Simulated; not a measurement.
# Where Tl_Li puts its levels in the gap of LiF (Fm-3m)

Aim: at which Fermi levels does Tl_Li in LiF (Fm-3m) change its charge? The model is a cell of 54 host atoms with 1 Li taken out and 1 Tl put in.

Calculated with an electronic-structure code; place-levels on PBEsol runs: charge-transition levels and formation energies with image-charge correction and potential alignment at the atomic sites; PAW set soft_1.

## Step 1: The structure

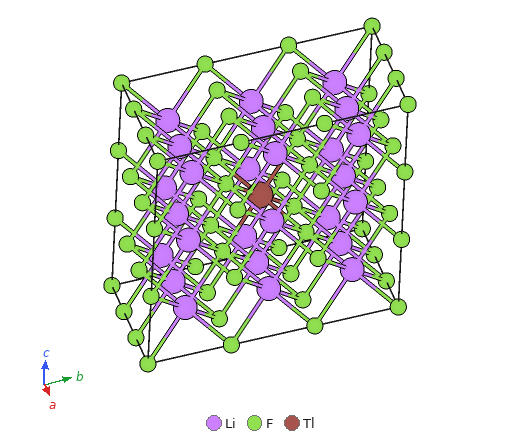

The cell as given, slightly off an axis (lithium purple, fluorine green, thallium brown). Bonds to atoms that aren't drawn are left out. Some periodic images of atoms are drawn too.

The cell holds 54 atoms: 26 Li, 27 F and 1 Tl. Its edges and angles: a = 8.499 Å, b = 8.499 Å, c = 8.499 Å, α = 60.0°, β = 60.0°, γ = 60.0°. It derives from LiF (space group Fm-3m). Nearest the centre at fractional (0.667, 0.667, 0.333): Tl51 at 0.00 Å, F32 at 2.00 Å, F34 at 2.00 Å, F28 at 2.00 Å, F44 at 2.00 Å, F46 at 2.00 Å, F50 at 2.00 Å, Li35 at 2.83 Å.

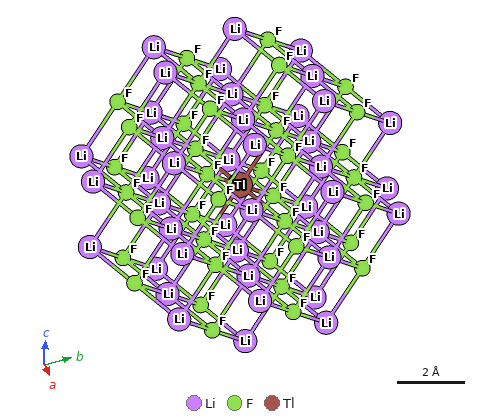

The atoms within 5 Å of the centre.

Known beforehand: the electronic dielectric constant, 2.09, and the static one, 9.46, from a response run on this crystal (DFPT, PBEsol) at that run's own cell.

The cell's shortest repeat is 8.5 Å.

## Step 2: What was run first

Levels follow from differences of total energies between charge states, each relaxed by itself.

Each atom starts 0.05 Å or so off its site in a random direction: a symmetric start keeps its symmetry, and would miss off-centre moves and Jahn–Teller distortions. Forces are taken at one point at (¼, ¼, ¼). The cell holds 1 electron more than the neutral one, with a uniform background that keeps it neutral on the whole. The electron count is odd, so at least one spin is unpaired; this run locks the moment at 1 μB.

The sampling was tested on the host first: at the k-points planned (1x1x1 shifted 0.25 0.25 0.25) its energy lies 0.006 eV an atom from the dense-mesh value, under the bound of 0.02 eV set for this test; that bounds the host's error, not the defect's.

One state's input; the others differ in charge, spin, start and seed, and in occupations where the table says so.

qm1_M1.relax/input.yaml

```yaml
crystal:
  lattice:
    - [0.0, 6.00988155, 6.00988155]
    - [6.00988155, 0.0, 6.00988155]
    - [6.00988155, 6.00988155, 0.0]
  atoms:
    - { symbol: Li, position: [0.0, 0.0, 0.0] }
    - { symbol: F, position: [0.16666667, 0.16666667, 0.16666667] }
[... 6 atom lines left out ...]
    - { symbol: Li, position: [0.0, 0.33333333, 0.33333333] }
[... 3 atom lines left out ...]
    - { symbol: Li, position: [0.0, 0.66666667, 0.0] }
[... 1 atom line left out ...]
    - { symbol: Li, position: [0.0, 0.66666667, 0.33333333] }
[... 5 atom lines left out ...]
    - { symbol: Li, position: [0.33333333, 0.0, 0.33333333] }
[... 6 atom lines left out ...]
    - { symbol: F, position: [0.5, 0.5, 0.5] }
[... 1 atom line left out ...]
    - { symbol: F, position: [0.5, 0.5, 0.83333333] }
[... 1 atom line left out ...]
    - { symbol: F, position: [0.5, 0.83333333, 0.16666667] }
    - { symbol: Li, position: [0.33333333, 0.66666667, 0.33333333] }
    - { symbol: F, position: [0.5, 0.83333333, 0.5] }
    - { symbol: Li, position: [0.33333333, 0.66666667, 0.66666667] }
[... 1 atom line left out ...]
    - { symbol: Li, position: [0.66666667, 0.0, 0.0] }
[... 1 atom line left out ...]
    - { symbol: Li, position: [0.66666667, 0.0, 0.33333333] }
[... 4 atom lines left out ...]
    - { symbol: F, position: [0.83333333, 0.5, 0.16666667] }
    - { symbol: Li, position: [0.66666667, 0.33333333, 0.33333333] }
    - { symbol: F, position: [0.83333333, 0.5, 0.5] }
    - { symbol: Li, position: [0.66666667, 0.33333333, 0.66666667] }
[... 1 atom line left out ...]
    - { symbol: Li, position: [0.66666667, 0.66666667, 0.0] }
    - { symbol: F, position: [0.83333333, 0.83333333, 0.16666667] }
    - { symbol: Tl, position: [0.66666667, 0.66666667, 0.33333333] }
[... 1 atom line left out ...]
    - { symbol: Li, position: [0.66666667, 0.66666667, 0.66666667] }
    - { symbol: F, position: [0.83333333, 0.83333333, 0.83333333] }
  host:
    repeats: [3, 3, 3]
    atoms:
      - { symbol: Li, position: [0.0, 0.0, 0.0] }
      - { symbol: F, position: [0.5, 0.5, 0.5] }
total_charge: -1
basis:
  ecutwfc: 420
  xc_grid: 2
hamiltonian:
  xc: pbesol
  pseudopotentials: { kind: paw, paw: { folder: soft_1 }, xc_functional: pbe }
kpoints:
  mp_grid: { grid: [1, 1, 1], shift: [0.25, 0.25, 0.25] }
magnetization:
  spin_polarized: true
  initial_magnetization: 1
  spin_locking: { lock_magnetization: hard }
scf:
  occupations: { method: fixed }
  max_iter: 60
output:
  forces: true
  charged_corrections:
    epsilon: 2.09
    static_epsilon: 9.46
    defect_position: [0.666667, 0.666667, 0.333333]
relax:
  f_tol: 0.02
  max_steps: 80
  random_displacement: { amplitude: 0.05, seed: 4254 }
checkpoint:
  write: "../qm1_M1.relax.run"
  compress: false
  write_wavefunctions: true
  write_every: 100000
```

Started as:

```console
$ dft run input.yaml --threads 4 --pin off --max-ram 7536MiB --backend cpu --events-out ev --progress --plain --runs-dir out
```

Defect states can disperse in a cell of this size, so the energy is taken again at a 2×2×2 shifted mesh, on the relaxed structure.

The run of this state that the levels use, under PBEsol:

qm1_M1.point/input.yaml

```yaml
crystal:
  checkpoint: "../qm1_M1.relax.run"
  host: checkpoint
total_charge: -1
basis:
  ecutwfc: 420
  xc_grid: 2
hamiltonian:
  xc: pbesol
  pseudopotentials: { kind: paw, paw: { folder: soft_1 }, xc_functional: pbe }
kpoints:
  mp_grid: { grid: [2, 2, 2], shift: [0.5, 0.5, 0.5] }
magnetization:
  spin_polarized: true
  initial_magnetization: 1
  spin_locking: { lock_magnetization: hard }
scf:
  occupations: { method: fermi_dirac, width: 0.01 }
  max_iter: 60
output:
  forces: true
  eigenvalues: true
  charged_corrections:
    epsilon: 2.09
    static_epsilon: 9.46
    defect_position: [0.666667, 0.666667, 0.333333]
  eigenstates: { localisation: true }
  populations: true
  efg: {}
  band_densities: [{ bands: [v1, v1] }, { bands: [c1, c1] }]
  write_density: true
  write_potential: true
  volumetric_format: npy
  elf: true
checkpoint:
  read: "../qm1_M1.relax.run"
  write: "../qm1_M1.point.run"
  compress: false
  write_wavefunctions: false
  write_every: 100000
```

Relaxations under PBEsol at one point at (¼, ¼, ¼); times on 4 threads of Arm Neoverse V1, shared host:

| charge | moment (μB) | occupations | outcome | steps | largest displacement against the far atoms (Å) | time |
| --- | --- | --- | --- | --- | --- | --- |
| −1 | 1 | fixed | converged | 7 | 0.45 | 58 s |
| 0 | 0 | fixed | converged | 7 | 0.35 | 30 s |
| +1 | 1 | fixed | converged | 6 | 0.25 | 55 s |

Single points under PBEsol at a 2×2×2 shifted mesh; times on 4 threads of Arm Neoverse V1, shared host:

| charge | moment (μB) | occupations | outcome | time |
| --- | --- | --- | --- | --- |
| −1 | 1 | fermi-dirac | converged | 77 s |
| 0 | 0 | fermi-dirac | converged | 34 s |
| +1 | 1 | fermi-dirac | converged | 70 s |

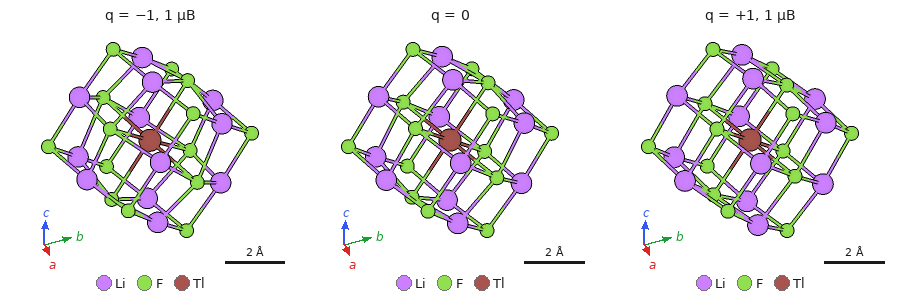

The structures near the centre after relaxation with PBEsol, by charge.

Distances (Å) from Tl51 to the nearest atoms after relaxation with PBEsol:

| charge | moment (μB) | 1. | 2. | 3. | 4. | 5. | 6. |
| --- | --- | --- | --- | --- | --- | --- | --- |
| −1 | 1 | F 2.41 | F 2.41 | F 2.41 | F 2.41 | F 2.41 | F 2.41 |
| 0 | 0 | F 2.35 | F 2.35 | F 2.35 | F 2.35 | F 2.35 | F 2.35 |
| +1 | 1 | F 2.25 | F 2.25 | F 2.25 | F 2.25 | F 2.25 | F 2.25 |

## Step 3: Placing the levels, PBEsol

A charged cell interacts with its images and the background, and its potential has another zero than the host's. place-levels removes the first by a point-charge model, screened by the static dielectric constant since the ions have relaxed around the charge, and the second by comparing potentials at atoms far from the defect.

The host is a run of the defect-free crystal in the same cutoffs, grids and k-points, so that basis and sampling errors cancel in part in the differences. The host is run in a cell of 2 atoms on a matching mesh. Its band edges are searched through the zone by a band path, so the gap is smaller than, or equal to, that on the mesh. Chemical potentials are energies per atom of Li (bcc) and Tl (hcp), run with the same functional and cutoff.

levels.point.yaml

```yaml
host:
  run: host.point.run
states: [qm1_M1.point.run, q0.point.run, qp1_M1.point.run]
geometry_from:
  qm1_M1.point.run: qm1_M1.relax.run
  q0.point.run: q0.relax.run
  qp1_M1.point.run: qp1_M1.relax.run
chemical_potentials:
  Li:
    energy: -202.997011
    dataset: <sha256 of the dataset>
  Tl:
    energy: -11297.672379
    dataset: "<sha256 of the dataset>"
epsilon: 2.09
static_epsilon: 9.46
vertical:
  - { from: qm1_M1.point.run, to: qm1_M1.point_neutral.run }
  - { from: qp1_M1.point.run, to: qp1_M1.point_neutral.run }
```

Started as:

```console
$ dft place-levels levels.point.yaml -- --threads 4 --pin off --max-ram 7536MiB
```

Numbers of over 12 decimals in the logs are rounded to 6 here.

Log:

```text
[... repeated set-up lines and file paths are left out, and long positions are rounded to six places ...]
(+1/0) 3.281 eV above the valence edge, 5.776 eV under the conduction edge
(0/-1) 8.434 eV above the valence edge, 0.624 eV under the conduction edge
formation energy of charge +1: +3.368 eV with the Fermi level at the valence edge
formation energy of charge 0: +6.650 eV with the Fermi level at the valence edge
formation energy of charge -1: +15.083 eV with the Fermi level at the valence edge
vertical -1 to 0: no energy, since no alignment is typed
  the change from vertical[0].from (qm1_M1.point.run) to vertical[0].to (qm1_M1.point_neutral.run): by its potential at epsilon 2.09 it stands at 0.668 0.666 0.331, with an rms radius of about 1.7 Å (1.0 1.0 1.0 Å across the planes of the cell's vectors); [...]
vertical +1 to 0: no energy, since no alignment is typed
  the change from vertical[1].from (qp1_M1.point.run) to vertical[1].to (qp1_M1.point_neutral.run): by its potential at epsilon 2.09 it stands at 0.667 0.667 0.333, with an rms radius of about 2.0 Å (1.1 1.1 1.1 Å across the planes of the cell's vectors); [...]
  edges by pbesol, gap 9.057 eV; the host is sampled to repeats of 17.00 Å
  the defect's cells are sampled to repeats of 17.00 Å, like sampling
  charge +1: -38269.4579 eV with its correction of +1.022 eV, at epsilon 9.46, aligned at sites: +0.7314 eV, mean over 21 atomic sites at or beyond 4.25 Å from the defect at [0.6667, 0.6667, 0.3333], with +0.000000 for the charge's moments and without [...]
  charge 0: +0.000 eV for its dipole among its images, +0.000 omitted
  charge -1: -38255.7495 eV with its correction of -0.403 eV, at epsilon 9.46, aligned at sites: +0.6935 eV, mean over 21 atomic sites at or beyond 4.25 Å from the defect at [0.6667, 0.6667, 0.3333], with +0.000000 for the charge's moments and without [...]
  of states[2] (qp1_M1.point.run): its alignment with the host at atomic sites is doubtful: the cell is too small to show whether the defect's potential has decayed: take a larger one
  of states[1] (q0.point.run): its alignment with the host at atomic sites is doubtful: the cell is too small to show whether the defect's potential has decayed: take a larger one
  of states[0] (qm1_M1.point.run): its alignment with the host at atomic sites is doubtful: the cell is too small to show whether the defect's potential has decayed: take a larger one
```

Run time: 0.35 s. Hardware: 4 threads of Arm Neoverse V1, shared host.

Levels between the charges placed, in eV above the valence top:

|  | gap (eV) | (+1/0) | (0/−1) |
| --- | --- | --- | --- |
| PBEsol | 9.06 | 3.28 | 8.43 |

Corrections by state:

| charge | moment (μB) | image terms and alignment (eV) | band filling (eV) | ε used | over the lowest of its charge, as the program ranks them, band filling apart (eV) |
| --- | --- | --- | --- | --- | --- |
| +1 | 1.0 | 1.022 | - | 9.46 | 0.000 |
| 0 | 0.0 | 0.000 | - | - | 0.000 |
| −1 | 1.0 | -0.403 | - | 9.46 | 0.000 |

The charged structures listed were also run neutral, and place-levels reads from each pair, by the potential or the spins, how wide the charge is by which they differ; that can be the carrier of either run.

| charge | rms radius (Å) | spread where it is widest against the cell (Å) | wide from (Å) | reading |
| --- | --- | --- | --- | --- |
| +1 | 2.0 | 1.14 | 1.20 | narrow |
| −1 | 1.7 | 0.96 | 1.20 | narrow |

The neutral runs of these pairs need not share the spin of the lowest neutral state, and very wide values only mean spread over the cell.

From the program's caveats on the states, each cut to its opening words:

- charge +1 (1 μB), 0, −1 (1 μB): its alignment with the host at atomic sites is doubtful: the cell is too small to show whether the defect's potential has decayed: take a larger one

Chemical potentials of the elements' reference phases, run alike. Formation energy by charge state (elemental references; gap 9.06 eV):

| charge | at valence top (eV) | at conduction bottom (eV) | correction included (eV) |
| --- | --- | --- | --- |
| +1 | 3.37 | 12.43 | 1.02 |
| 0 | 6.65 | 6.65 | 0.00 |
| −1 | 15.08 | 6.03 | -0.40 |

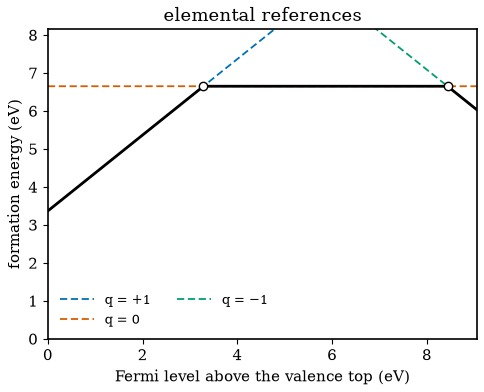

Formation energy against Fermi level; the thick line follows the lowest charge state and circles mark the transition levels.

The charge transition levels (eV, zero at the valence-band top of the host):

|  | conduction bottom | valence top |
| --- | --- | --- |
| Tl_Li | 9.06 | 0.00 |

|  | level | energy (eV) |
| --- | --- | --- |
| Tl_Li | (+1/0) | 3.28 |
| Tl_Li | (0/−1) | 8.43 |

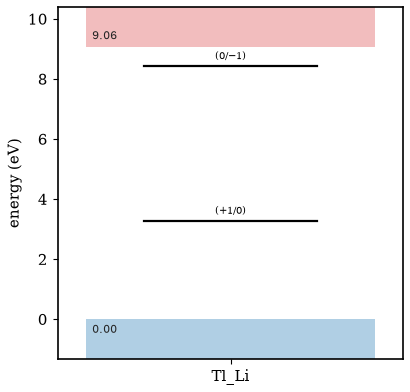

Charge transition levels. Shaded: valence and conduction bands.

## Step 4: Effect of the sampling

The relaxations' own energies give the levels at their sampling, for comparison.

levels.relax_mesh.yaml

```yaml
host:
  run: host.relax.run
states: [qm1_M1.relax.run, q0.relax.run, qp1_M1.relax.run]
chemical_potentials:
  Li:
    energy: -202.997011
    dataset: <sha256 of the dataset>
  Tl:
    energy: -11297.672379
    dataset: "<sha256 of the dataset>"
```

Started as:

```console
$ dft place-levels levels.relax_mesh.yaml -- --threads 4 --pin off --max-ram 7536MiB
```

Log:

```text
(+1/0) 3.218 eV above the valence edge, 5.831 eV under the conduction edge
(0/-1) 8.337 eV above the valence edge, 0.712 eV under the conduction edge
formation energy of charge +1: +3.381 eV with the Fermi level at the valence edge
formation energy of charge 0: +6.598 eV with the Fermi level at the valence edge
formation energy of charge -1: +14.936 eV with the Fermi level at the valence edge
  edges by pbesol, gap 9.049 eV; the host is sampled to repeats of 8.50 Å
[... the lines on each state left out ...]
```

Elapsed: 0.12 s, on 4 threads.

Levels between neighbouring charges, in eV above the valence top:

|  | gap (eV) | (+1/0) | (0/−1) |
| --- | --- | --- | --- |
| one point at (¼, ¼, ¼) | 9.05 | 3.22 | 8.34 |
| a 2×2×2 shifted mesh | 9.06 | 3.28 | 8.43 |

Going from one point at (¼, ¼, ¼) to a 2×2×2 shifted mesh moves the levels that carry no band-filling term by up to 0.10 eV and formation energies against the elements by up to 0.15 eV.

## Step 5: What came out

```
gap of the host                                                             : 9.06 eV (PBEsol)
level (plus 1/0)                                                            : 3.28 eV above the valence top
level (0/minus 1)                                                           : 8.43 eV above the valence top
lowest of the charges placed, just above the valence top (0.02 eV)          : +1
lowest of the charges placed, just below the conduction bottom (0.02 eV)    : −1
lowest formation energy at mid-gap of the charges run, elemental references : 6.65 eV
```

**Reading.** Of the charges placed (−1, 0 and +1), the lowest changes at 3.28 eV (+1/0) and 8.43 eV (0/−1) above the valence top, in a gap of 9.06 eV. Charges above +1 and below −1 were not placed, so these runs say nothing of levels that involve them. States placed: +1 at 1 μB; 0 at 0 μB; −1 at 1 μB. Other spin states or structures, where not listed, weren't placed. Tl is taken at its element; compounds, which aren't counted here, bound the chemical potentials and would shift these formation energies. Going from one point at (¼, ¼, ¼) to a 2×2×2 shifted mesh moves the levels that carry no band-filling term by up to 0.10 eV and formation energies against the elements by up to 0.15 eV. The program doubts the alignment of potentials for at least one state, a sign that the cell is small. Keep in mind: the images are only 8.5 Å apart; PBEsol makes the gap too small and tends to spread out bound carriers; where a gas molecule sets a chemical potential or the host's formation energy, its binding is uncorrected; spin–orbit coupling, which can matter with heavy atoms, is left out.

[Logs are printed without paths, hosts, clocks, repeated set-up lines and the standing remarks that a program may print on its own settings, such as how far it seeks lower states.]

[Hosts, paths, dates, database ids (printed as entryN), source tags and the programs' standing remarks are cut or masked in the printed files.]

[Where a table of states has a column of steps, it counts the stored structures, which are thinned; the runs took as many ionic steps or more.]

[A defect's name tells the site on which it was built; relaxed atoms can leave that site.]

[For some hosts the program warned that the k-mesh of the response run may be too coarse for force constants and the static dielectric constant; such warnings are not shown here.]
